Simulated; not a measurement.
# TiTe: relaxation and properties, part 2 of 3

Aim: for TiTe, find the equilibrium cell and see whether it has a gap, which orbitals make up the states near it and how charge is shared.

DFT r2SCAN, scalar-relativistic, plane waves, PAW. Earlier steps stand in the parts before.

**3. Relaxing cell and atoms**

The input, input.yaml:

```yaml
crystal:
  lattice:
    - [3.842, 0.0, 0.0]
    - [-1.921, 3.3272696013, 0.0]
    - [0.0, 0.0, 6.403]
  atoms:
    - { symbol: Ti, position: [0.0, 0.0, 0.0] }
    - { symbol: Ti, position: [0.0, 0.0, 0.5] }
    - { symbol: Te, position: [0.3333333333, 0.6666666667, 0.25] }
    - { symbol: Te, position: [0.6666666667, 0.3333333333, 0.75] }
basis:
  ecutwfc: 500
kpoints:
  mp_grid: { grid: [12, 12, 8] }
hamiltonian:
  xc: r2scan
scf:
  occupations: { method: gaussian, width: 0.1 }
output:
  forces: true
  stress: true
  eigenvalues: true
  write_density: true
  write_potential: true
  elf: true
  volumetric_format: npy
relax:
  adjacent_minimum: "off"
  f_tol: 0.005
  max_steps: 80
  cell: { stress_tol: 0.05 }
```

Launch:

```console
> dft run input.yaml --threads 1 --pin off --max-ram 2560MiB --backend cpu --events-out ev --progress --plain --runs-dir out
```

Standard output:

```text
Warning: RAYON_NUM_THREADS=1 ignored (pool sized by the plan → 1); use --threads N
Engine: dft, aarch64-unknown-linux-gnu
Pseudopotentials: kind: paw
Pseudopotential: Ti, paw, valence charge 12, recommended cutoff 500 eV (meta_gga), Ti.paw
Pseudopotential: Te, paw, valence charge 16, recommended cutoff 500 eV (meta_gga), Te.paw
Functional definition: r2SCAN
  parameter k0 = 0.174
  parameter k1 = 0.065
  parameter a1 = 4.9479
  exchange = r2scan_x(k0 = k0, k1 = k1, a1 = a1)
  correlation = r2scan_c
Crystal: 4 atoms, lattice volume = 81.852 Å³
Basis set: ecut = 500 eV, 2057 PW (Γ), exchange–correlation on 120×120×192 points (64 copies of the dense FFT grid, shifted against one another)
Bands: 34, of which v1, the nominal top of the filled ones, is band 28 counted from 1 (27 counted from 0)
Symmetry: 24 space group operations
Space group: P63/mmc (ITA 194), of the structure as read, at distance tolerance 4.3e-5 Å
k-points: 95 of 1152
Non-local potential: Ti, projectors of the file, l = 0: 3, l = 1: 2, l = 2: 3, l = 3: 1
Non-local potential: Te, projectors of the file, l = 0: 2, l = 1: 2, l = 2: 2, l = 3: 2
PAW form: soft (Blöchl's): semilocal exchange-correlation on the pseudo side does not see the compensation charge
PAW frozen core: Ti, regenerated for the run's functional (the file was generated under x = pbe(κ = 0.804, μ = 0.2195149727645171), c = pbe(β = 0.06672455060314922))
PAW frozen core: Te, regenerated for the run's functional (the file was generated under x = pbe(κ = 0.804, μ = 0.2195149727645171), c = pbe(β = 0.06672455060314922))
PAW one-centre angular grid: Ti, 590 points (default); XC on 160 Gauss nodes
PAW one-centre angular grid: Te, 590 points (default); XC on 160 Gauss nodes
Initial density: superposition of atomic densities (neutral atoms: chi_scale 0, normalization atom), corrected by the library's trained network
Initial wavefunctions: pseudopotential atomic-orbital guess
Functional: x = r2scan, c = r2scan; τ floored in thin density (d = 2e-4 eV/Å³)
SCF iter   1: F=—  HF=-19000.743908 eV  |F-HF|=—  |Δ(HF+E_count)|=         —  Δρ=1.08e-2  dr2=1.10e-1  dr2_τ=2.35e-2  ethr=1.77e-3  ⟨swp⟩=5.9  Hψ=13295  notcnv=0
preconditioner: auto → Kerker (q_TF=auto, 2.561 Å⁻¹)  [metal: Δε(μ)=0.004 eV  Ē_g=6.898 eV  σ=0.100 eV  W_gap=0.02  n_scr=22 (ndim 8)  ℏωp=18.4 eV  f_vac=0.000  D(μ)=3.98/eV (n_scr^D=36)]
SCF iter   2: F=—  HF=-19000.866236 eV  |F-HF|=—  |Δ(HF+E_count)|=   1.22e-1  Δρ=3.02e-3  dr2=5.86e-3  dr2_τ=1.63e-3  ethr=1.96e-4  ⟨swp⟩=2.1  Hψ=6021  notcnv=0  defer=65
SCF iter   3: F=—  HF=-19000.868673 eV  |F-HF|=—  |Δ(HF+E_count)|=   2.44e-3  Δρ=1.88e-3  dr2=2.27e-3  dr2_τ=1.99e-4  ethr=1.05e-5  ⟨swp⟩=1.9  Hψ=3370  notcnv=0  defer=65
SCF iter   4: F=—  HF=-19000.870256 eV  |F-HF|=—  |Δ(HF+E_count)|=   1.58e-3  Δρ=3.05e-4  dr2=8.13e-5  dr2_τ=2.62e-6  ethr=4.06e-6  ⟨swp⟩=2.8  Hψ=5876  notcnv=0  defer=65
SCF iter   5: F=—  HF=-19000.870303 eV  |F-HF|=—  |Δ(HF+E_count)|=   4.77e-5  Δρ=9.03e-5  dr2=7.55e-6  dr2_τ=4.07e-7  ethr=1.45e-7  ⟨swp⟩=2.0  Hψ=4137  notcnv=0  defer=65
SCF iter   6: F=—  HF=-19000.870308 eV  |F-HF|=—  |Δ(HF+E_count)|=   4.35e-6  Δρ=2.32e-5  dr2=6.34e-7  dr2_τ=1.50e-8  ethr=1.35e-8  ⟨swp⟩=2.0  Hψ=4153  notcnv=0  defer=65
SCF iter   7: F=—  HF=-19000.870308 eV  |F-HF|=—  |Δ(HF+E_count)|=   2.76e-7  Δρ=1.20e-5  dr2=2.13e-7  dr2_τ=3.69e-9  ethr=1.79e-10  ⟨swp⟩=12.9  Hψ=21879  notcnv=0
SCF iter   8: F=-19000.870308 eV  HF=-19000.870308 eV  |F-HF|=7.71e-10  |Δ(HF+E_count)|=   8.11e-9  Δρ=2.65e-6  dr2=6.65e-9  dr2_τ=9.13e-11  ethr=1.79e-10  ⟨swp⟩=9.0  Hψ=18465  notcnv=0
SCF 1 converged in 8 iterations: F = -19000.870308 eV  dr2 = 6.65e-9
relax step   1: F+E_penalty+E_count = -19000.87030793 eV  Δ(F+E_penalty+E_count) = +0.000e0 eV  max|allowed force component| = 3.701e-17 eV/Å  Δτ_max = 0.0000 Å  P = +7.675 GPa  Ω = 81.852 Å³  (8 SCF iters, dr2 threshold 1.00e-7 eV, accepted)
Crystal: 4 atoms, lattice volume = 89.271 Å³
Basis set: ecut = 500 eV, 2275 PW (Γ), exchange–correlation on 120×120×192 points (64 copies of the dense FFT grid, shifted against one another)
Initial density: handed on by an earlier stage of this run
Initial wavefunctions: those handed on with the density
iter 1 solved again at ethr=2.34e-4 eV; its pass at ethr=3.10e-3 eV (dr2=1.31e-1 eV) is discarded
SCF iter   1: F=—  HF=-19000.795072 eV  |F-HF|=—  |Δ(HF+E_count)|=         —  Δρ=8.36e-3  dr2=1.34e-1  dr2_τ=1.86e-1  ethr=2.34e-4  ⟨swp⟩=1.1  Hψ=16472  notcnv=0
preconditioner: auto → Kerker (q_TF=auto, 2.524 Å⁻¹)  [metal: Δε(μ)=0.014 eV  Ē_g=6.463 eV  σ=0.100 eV  W_gap=0.08  n_scr=22 (ndim 8)  ℏωp=17.6 eV  f_vac=0.000  D(μ)=4.80/eV (n_scr^D=36)]
SCF iter   2: F=—  HF=-19001.031299 eV  |F-HF|=—  |Δ(HF+E_count)|=   2.36e-1  Δρ=3.35e-3  dr2=1.99e-2  dr2_τ=7.86e-4  ethr=2.34e-4  ⟨swp⟩=2.0  Hψ=4755  notcnv=0
SCF iter   3: F=—  HF=-19001.029661 eV  |F-HF|=—  |Δ(HF+E_count)|=   1.64e-3  Δρ=1.72e-3  dr2=5.34e-3  dr2_τ=5.97e-5  ethr=3.56e-5  ⟨swp⟩=2.0  Hψ=3540  notcnv=0
SCF iter   4: F=—  HF=-19001.029065 eV  |F-HF|=—  |Δ(HF+E_count)|=   5.96e-4  Δρ=4.50e-4  dr2=2.43e-4  dr2_τ=4.96e-6  ethr=9.54e-6  ⟨swp⟩=2.0  Hψ=4200  notcnv=0
SCF iter   5: F=—  HF=-19001.029123 eV  |F-HF|=—  |Δ(HF+E_count)|=   5.85e-5  Δρ=1.64e-4  dr2=2.74e-5  dr2_τ=9.95e-7  ethr=4.34e-7  ⟨swp⟩=2.0  Hψ=4219  notcnv=0
SCF iter   6: F=—  HF=-19001.029128 eV  |F-HF|=—  |Δ(HF+E_count)|=   4.12e-6  Δρ=8.56e-5  dr2=6.27e-6  dr2_τ=4.83e-7  ethr=4.90e-8  ⟨swp⟩=2.1  Hψ=4842  notcnv=0
SCF iter   7: F=-19001.029127 eV  HF=-19001.029127 eV  |F-HF|=7.26e-8  |Δ(HF+E_count)|=   4.57e-7  Δρ=1.49e-5  dr2=2.75e-7  dr2_τ=1.83e-8  ethr=7.14e-10  ⟨swp⟩=9.4  Hψ=24304  notcnv=0
SCF 2 converged in 7 iterations: F = -19001.029127 eV  dr2 = 2.75e-7
relax step   2: F+E_penalty+E_count = -19001.02912704 eV  Δ(F+E_penalty+E_count) = -1.588e-1 eV  max|allowed force component| = 2.776e-17 eV/Å  Δτ_max = 0.0000 Å  P = -1.657 GPa  Ω = 89.271 Å³  energy of the carried Pulay correction = -2.574e-3 eV  (7 SCF iters, dr2 threshold 4.00e-7 eV, accepted)
Crystal: 4 atoms, lattice volume = 87.377 Å³
Basis set: ecut = 500 eV, 2215 PW (Γ), exchange–correlation on 120×120×192 points (64 copies of the dense FFT grid, shifted against one another)
iter 1 solved again at ethr=5.83e-5 eV; its pass at ethr=3.10e-3 eV (dr2=3.26e-2 eV) is discarded
SCF iter   1: F=—  HF=-19001.043089 eV  |F-HF|=—  |Δ(HF+E_count)|=         —  Δρ=5.41e-3  dr2=3.27e-2  dr2_τ=5.65e-2  ethr=5.83e-5  ⟨swp⟩=2.0  Hψ=17078  notcnv=0
preconditioner: auto → Kerker (q_TF=auto, 2.533 Å⁻¹)  [metal: Δε(μ)=0.007 eV  Ē_g=6.422 eV  σ=0.100 eV  W_gap=0.04  n_scr=22 (ndim 8)  ℏωp=17.8 eV  f_vac=0.000  D(μ)=4.53/eV (n_scr^D=36)]
SCF iter   2: F=—  HF=-19001.109041 eV  |F-HF|=—  |Δ(HF+E_count)|=   6.60e-2  Δρ=2.86e-3  dr2=9.37e-3  dr2_τ=2.00e-4  ethr=5.83e-5  ⟨swp⟩=2.0  Hψ=5242  notcnv=0
SCF iter   3: F=—  HF=-19001.109441 eV  |F-HF|=—  |Δ(HF+E_count)|=   4.00e-4  Δρ=1.15e-3  dr2=1.93e-3  dr2_τ=4.41e-5  ethr=1.67e-5  ⟨swp⟩=2.0  Hψ=3882  notcnv=0
SCF iter   4: F=—  HF=-19001.109413 eV  |F-HF|=—  |Δ(HF+E_count)|=   2.77e-5  Δρ=3.90e-4  dr2=1.68e-4  dr2_τ=7.06e-6  ethr=3.44e-6  ⟨swp⟩=2.0  Hψ=4194  notcnv=0
SCF iter   5: F=—  HF=-19001.109457 eV  |F-HF|=—  |Δ(HF+E_count)|=   4.37e-5  Δρ=2.31e-4  dr2=5.77e-5  dr2_τ=1.93e-6  ethr=3.00e-7  ⟨swp⟩=2.1  Hψ=4160  notcnv=0
SCF iter   6: F=—  HF=-19001.109471 eV  |F-HF|=—  |Δ(HF+E_count)|=   1.42e-5  Δρ=3.52e-5  dr2=9.42e-7  dr2_τ=2.89e-8  ethr=1.03e-7  ⟨swp⟩=2.0  Hψ=4203  notcnv=0
SCF iter   7: F=-19001.109473 eV  HF=-19001.109473 eV  |F-HF|=7.11e-8  |Δ(HF+E_count)|=   1.52e-6  Δρ=1.23e-5  dr2=1.32e-7  dr2_τ=3.26e-9  ethr=7.14e-10  ⟨swp⟩=11.5  Hψ=22612  notcnv=0
SCF 3 converged in 7 iterations: F = -19001.109473 eV  dr2 = 1.32e-7
relax step   3: F+E_penalty+E_count = -19001.10947268 eV  Δ(F+E_penalty+E_count) = -8.035e-2 eV  max|allowed force component| = 6.997e-17 eV/Å  Δτ_max = 0.0000 Å  P = -0.909 GPa  Ω = 87.377 Å³  energy of the carried Pulay correction = -1.781e-3 eV  (7 SCF iters, dr2 threshold 4.00e-7 eV, accepted)
[... 12 lines left out ...]
relax step   4: F+E_penalty+E_count = -19001.14706979 eV  Δ(F+E_penalty+E_count) = -3.760e-2 eV  max|allowed force component| = 2.371e-17 eV/Å  Δτ_max = 0.0000 Å  P = +0.246 GPa  Ω = 84.823 Å³  energy of the carried Pulay correction = -6.913e-4 eV  (7 SCF iters, dr2 threshold 4.00e-7 eV, accepted)
[... 11 lines left out ...]
relax step   5: F+E_penalty+E_count = -19001.15088261 eV  Δ(F+E_penalty+E_count) = -3.813e-3 eV  max|allowed force component| = 3.469e-18 eV/Å  Δτ_max = 0.0000 Å  P = -0.089 GPa  Ω = 85.559 Å³  energy of the carried Pulay correction = -1.012e-3 eV  (6 SCF iters, dr2 threshold 4.00e-7 eV, accepted)
[... 10 lines left out ...]
relax step   6: F+E_penalty+E_count = -19001.15139949 eV  Δ(F+E_penalty+E_count) = -5.169e-4 eV  max|allowed force component| = 2.486e-17 eV/Å  Δτ_max = 0.0000 Å  P = -0.002 GPa  Ω = 85.375 Å³  energy of the carried Pulay correction = -9.332e-4 eV  (6 SCF iters, dr2 threshold 1.13e-7 eV, accepted)
Basis set: ecut = 500 eV, 2187 PW (Γ), exchange–correlation on 120×120×216 points (64 copies of the dense FFT grid, shifted against one another)
Initial wavefunctions: pseudopotential atomic-orbital guess (no wavefunctions were taken with the density)
iter 1 solved again at ethr=8.60e-8 eV; its pass at ethr=3.10e-3 eV (dr2=4.82e-5 eV) is discarded
SCF iter   1: F=—  HF=-19001.153160 eV  |F-HF|=—  |Δ(HF+E_count)|=         —  Δρ=3.38e-4  dr2=7.26e-6  dr2_τ=4.80e-5  ethr=8.60e-8  ⟨swp⟩=3.6  Hψ=21344  notcnv=0
preconditioner: auto → Kerker (q_TF=auto, 2.543 Å⁻¹)  [metal: Δε(μ)=0.024 eV  Ē_g=6.516 eV  σ=0.100 eV  W_gap=0.14  n_scr=22 (ndim 8)  ℏωp=18.0 eV  f_vac=0.000  D(μ)=3.25/eV (n_scr^D=22)]
SCF iter   2: F=—  HF=-19001.153450 eV  |F-HF|=—  |Δ(HF+E_count)|=   2.90e-4  Δρ=1.74e-4  dr2=2.22e-6  dr2_τ=5.86e-6  ethr=1.30e-8  ⟨swp⟩=2.0  Hψ=4679  notcnv=0
SCF iter   3: F=—  HF=-19001.153565 eV  |F-HF|=—  |Δ(HF+E_count)|=   1.15e-4  Δρ=2.50e-5  dr2=3.00e-7  dr2_τ=9.36e-8  ethr=3.96e-9  ⟨swp⟩=2.0  Hψ=5835  notcnv=0
SCF iter   4: F=—  HF=-19001.153566 eV  |F-HF|=—  |Δ(HF+E_count)|=   9.86e-7  Δρ=7.83e-6  dr2=3.69e-8  dr2_τ=5.78e-9  ethr=5.36e-10  ⟨swp⟩=2.0  Hψ=4678  notcnv=0
SCF iter   5: F=—  HF=-19001.153566 eV  |F-HF|=—  |Δ(HF+E_count)|=   7.04e-8  Δρ=1.94e-6  dr2=4.91e-9  dr2_τ=1.90e-10  ethr=6.59e-11  ⟨swp⟩=2.0  Hψ=4670  notcnv=0
SCF iter   6: F=—  HF=-19001.153566 eV  |F-HF|=—  |Δ(HF+E_count)|=   4.24e-9  Δρ=7.33e-7  dr2=5.31e-10  dr2_τ=1.78e-11  ethr=8.77e-12  ⟨swp⟩=2.0  Hψ=4195  notcnv=0
SCF iter   7: F=-19001.153566 eV  HF=-19001.153566 eV  |F-HF|=7.28e-12  |Δ(HF+E_count)|=  3.20e-10  Δρ=1.57e-7  dr2=2.54e-11  dr2_τ=9.57e-13  ethr=1.00e-12  ⟨swp⟩=5.3  Hψ=16403  notcnv=0
SCF 7 converged in 7 iterations: F = -19001.153566 eV  dr2 = 2.54e-11
relax step   7: F+E_penalty+E_count = -19001.15356608 eV  Δ(F+E_penalty+E_count) = -2.167e-3 eV  max|allowed force component| = 1.850e-17 eV/Å  Δτ_max = 0.0000 Å  P = -0.005 GPa  Ω = 85.375 Å³  stress off target by 1.53e-2 GPa  SCF on the basis re-selected at this cell (its energy is not comparable with the rows above)  (7 SCF iters)
basis re-selected at this cell: Δ(F+E_penalty+E_count) = -2.167e-3 eV, ΔP = -0.002 GPa vs the last step (what re-selecting the basis moved, of the pressure what is left beyond the Pulay correction that the steps carried, after the strain that the cell walked since its last selection, with what the two solves' SCF thresholds leave and, on support functions, any second-order correction that the steps lacked; it is no measure of the basis error at this ecutwfc). The dense FFT grid was sized anew with the basis: this SCF ran on 30×30×54 points, the steps before it on 30×30×48, so part of this shift can come from that change (see relax.cell in the input reference). This SCF's stress stands 1.53e-2 GPa from its target on what of the cell is left free (relax.cell.stress_tol is 5.00e-2 GPa) and its largest allowed force component is 1.85e-17 eV/Å (relax.f_tol is 5.00e-3 eV/Å): within both
SCF converged after 7 iterations
Free energy (F): -19001.153566 eV
Harris-Foulkes:  -19001.153566 eV  (|F-HF|=7.28e-12)
Internal energy: -19001.137318 eV  (E = F + TS)
E sigma→0 (E₀):  -19001.145442 eV
Entropy (-TS):   -0.016248 eV (-4.062 meV/atom)
Fermi energy:    13.866157 eV
--- Per-component energies (eV) ---
  E_band       = -760.965494
  E_kinetic    = 910.593089
  E_local      = -3644.901869  (includes V_loc(G=0)·N_el)
  E_nonlocal   = -600.366138
  E_hartree    = 2091.493716
  E_xc         = -418.280475
  E_vxc        = -491.457888  (∫ρ·V_xc dr)
  E_paw        = -11490.480763  (= ΣΔE_a)
  E_vpaw       = -1149.469875  (= ΣTr[D̂ρ^β])
  E_aug_tail   = 0.000106  (compensation charges beyond the density's cutoff)
  E_vtau       = 31.649425  (kinetic-family band-sum trace: ∫τ·v_τ [+ j·A + Jᵃ·Aᵃ] dr)
  E_ewald      = -5849.257780
  E_core_change = 0.062797  (= ΣΔE_core)
  E_smearing   = -0.016248  (= −TS)
  E_closure    = -0.000000  (closes the sum)
  Σ components = -19001.153566   (vs F -19001.153566, Δ=0.00e0)
--- Forces (eV/Å), atoms counted from 1 ---
  atom   1  Ti     0.00000000    -0.00000000    -0.00000000
  atom   2  Ti     0.00000000     0.00000000     0.00000000
  atom   3  Te     0.00000000     0.00000000     0.00000000
  atom   4  Te     0.00000000    -0.00000000     0.00000000
  max |Σ_I F_I| component: 2.31e-18 eV/Å
--- Stress (GPa, compression-positive) ---
       -0.014707       0.000000       0.000000
       -0.000000      -0.014707       0.000000
        0.000000       0.000000       0.015263
  P = ⅓ Tr σ = -0.0047 GPa (-0.047 kbar)
--- Band table (eV; the first three rows and the last of 95) ---
  k-point 0: bands = ["-45.9905", "-45.9870", "-24.6656", "-24.6656", "-24.6626", "-24.6626", "-24.6543", "-24.6543", "-24.6506", "-24.6506", "-24.6440", "-24.6418", "-21.2731", "-21.2119", "-21.2026", "-21.2026", "-21.1952", "-21.1952", "-0.5416", "0.6796", "6.5269", "10.9986", "10.9986", "11.4694", "12.2407", "13.5321", "13.5321", "13.7135", "13.7135", "13.7635", "13.7635", "14.6264", "14.6264", "15.2332"]
  k-point 1: bands = ["-45.9903", "-45.9872", "-24.6655", "-24.6655", "-24.6628", "-24.6628", "-24.6541", "-24.6541", "-24.6506", "-24.6506", "-24.6439", "-24.6419", "-21.2708", "-21.2142", "-21.2023", "-21.2023", "-21.1955", "-21.1955", "-0.5055", "0.6167", "6.6663", "10.9606", "11.0434", "11.0434", "12.6264", "13.0591", "13.0591", "13.7856", "13.7856", "14.1280", "14.1280", "14.6985", "14.6985", "15.1237"]
  k-point 2: bands = ["-45.9900", "-45.9875", "-24.6654", "-24.6654", "-24.6634", "-24.6634", "-24.6534", "-24.6534", "-24.6509", "-24.6509", "-24.6437", "-24.6421", "-21.2642", "-21.2209", "-21.2015", "-21.2015", "-21.1963", "-21.1963", "-0.3998", "0.4485", "7.0622", "10.1275", "11.1774", "11.1774", "12.5443", "12.5443", "13.1384", "13.8499", "13.8499", "14.2699", "14.2699", "14.8389", "15.1153", "15.1153"]
  k-point 94: bands = ["-45.9845", "-45.9845", "-24.6709", "-24.6709", "-24.6694", "-24.6694", "-24.6452", "-24.6452", "-24.6424", "-24.6424", "-24.6354", "-24.6354", "-21.2422", "-21.2422", "-21.2345", "-21.2345", "-21.2185", "-21.2185", "1.6912", "1.6912", "8.1571", "8.1571", "8.3462", "8.3462", "9.6617", "9.6617", "13.4298", "13.4298", "14.9186", "14.9186", "15.2432", "15.2432", "15.3236", "15.3236"]
--- Relaxed structure (6 steps of the walk, 6 accepted, 1 SCFs on fresh bases) ---
  F+E_penalty+E_count = -19001.15356608 eV   max|allowed force component| = 1.850e-17 eV/Å   (the final SCF, on the basis selected at the relaxed cell)
  cell:  # Å, volume = 85.3753 Å³
    - [3.7066931252721376, 0.0, -1.476976735321557e-33]
    - [-1.8533465626360688, 3.2100904105188057, 6.892922379074295e-34]
    - [-4.733653363793152e-34, -9.467306727586304e-35, 7.175108322038125]
  atoms:
    - { symbol: Ti, position: [-2.945511143345255e-34, -5.577286997608986e-36, -2.6400003482718593e-34] }
    - { symbol: Ti, position: [-1.16677323757822e-33, 2.8489384933732436e-35, 0.49999999999999994] }
    - { symbol: Te, position: [0.3333333333333333, 0.6666666666666667, 0.24999999999999997] }
    - { symbol: Te, position: [0.6666666666666667, 0.3333333333333333, 0.75] }
```

Wall time 4.7 min (1 thread of Arm Neoverse V1, shared host); peak memory 0.75 GiB.

Step by step:

| step | E - E(step 1) (eV/cell) | largest force component (eV/Å) | pressure (GPa) | volume (Å³) |
| --- | --- | --- | --- | --- |
| 1 | 0.0000 | 0.0000 | 7.68 | 81.85 |
| 2 | -0.1588 | 0.0000 | -1.66 | 89.27 |
| 3 | -0.2392 | 0.0000 | -0.91 | 87.38 |
| 4 | -0.2768 | 0.0000 | 0.25 | 84.82 |
| 5 | -0.2806 | 0.0000 | -0.09 | 85.56 |
| 6 | -0.2811 | 0.0000 | 0.00 | 85.38 |
| 7 | -0.2833 | 0.0000 | 0.00 | 85.38 |

Step 1 is the start. Step 7 repeats the geometry before it on a plane-wave basis chosen anew for that cell, so its energy need not be comparable with the rows above.

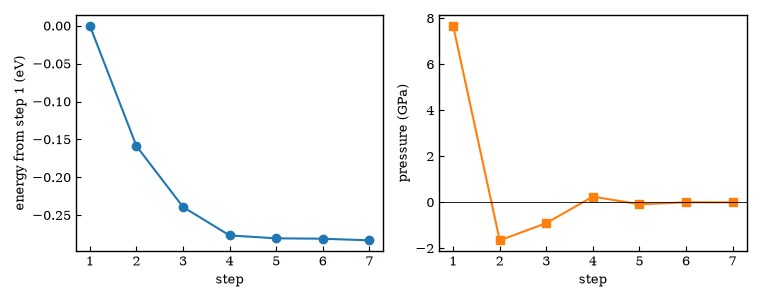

Energy and pressure along the relaxation.

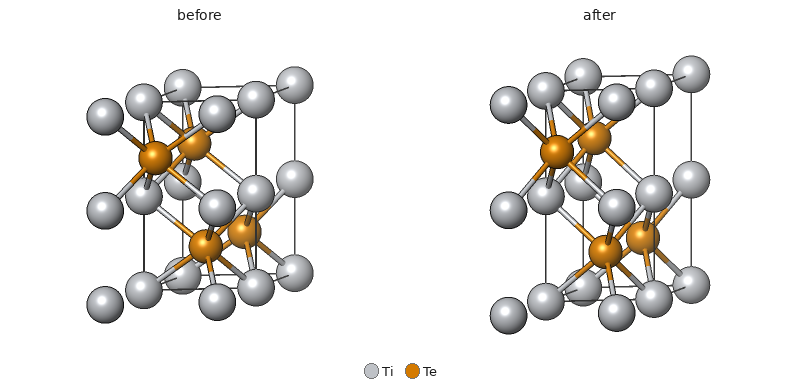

The structure before (left) and after (right) the relaxation, drawn at the same scale.

|  | before | after | change |
| --- | --- | --- | --- |
| a (Å) | 3.842 | 3.707 | -3.5 % |
| b (Å) | 3.842 | 3.707 | -3.5 % |
| c (Å) | 6.403 | 7.175 | +12.1 % |
| volume (Å³/atom) | 20.46 | 21.34 | +4.3 % |
| shortest distance (Å) | 2.735 | 2.792 | +2.1 % |
| space group (0.01 Å) | P6_3/mmc | P6_3/mmc | same |

The run keeps the 24 symmetry operations of the start, so it could not have lowered the symmetry.

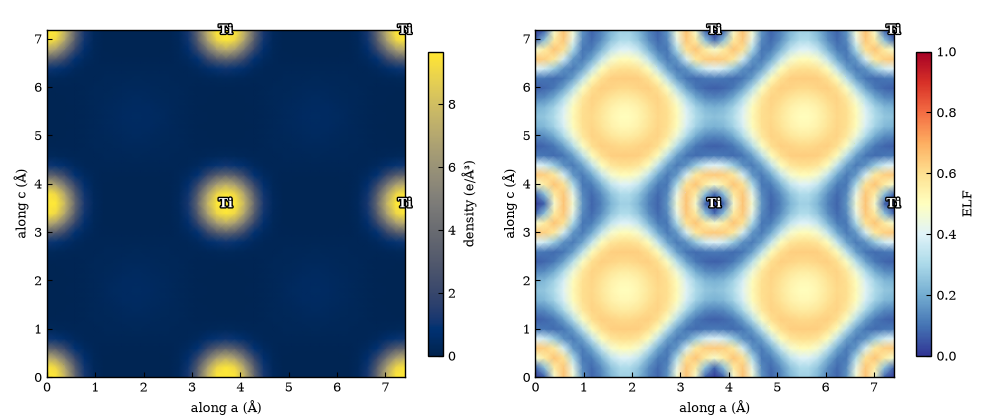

Density (left) and ELF (right) in a lattice plane of the grid's cell (edges 3.71 and 7.18 Å, at 0.000 of the third edge), which holds Ti. Only atoms in the plane are labelled. Both are smooth fields of the valence electrons: close to the nuclei they are not physical.

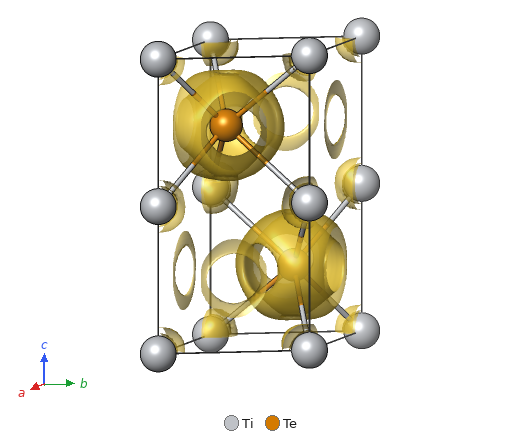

Surface of ELF = 0.61, drawn in one cell.

Outside the cores ELF peaks at 0.68 beside Te, off the lines to its neighbours, 1.3 Å from Te; 0.67 on the Te–Ti line, 1.3 Å from Te.

(Continued in part 3 of 3.)
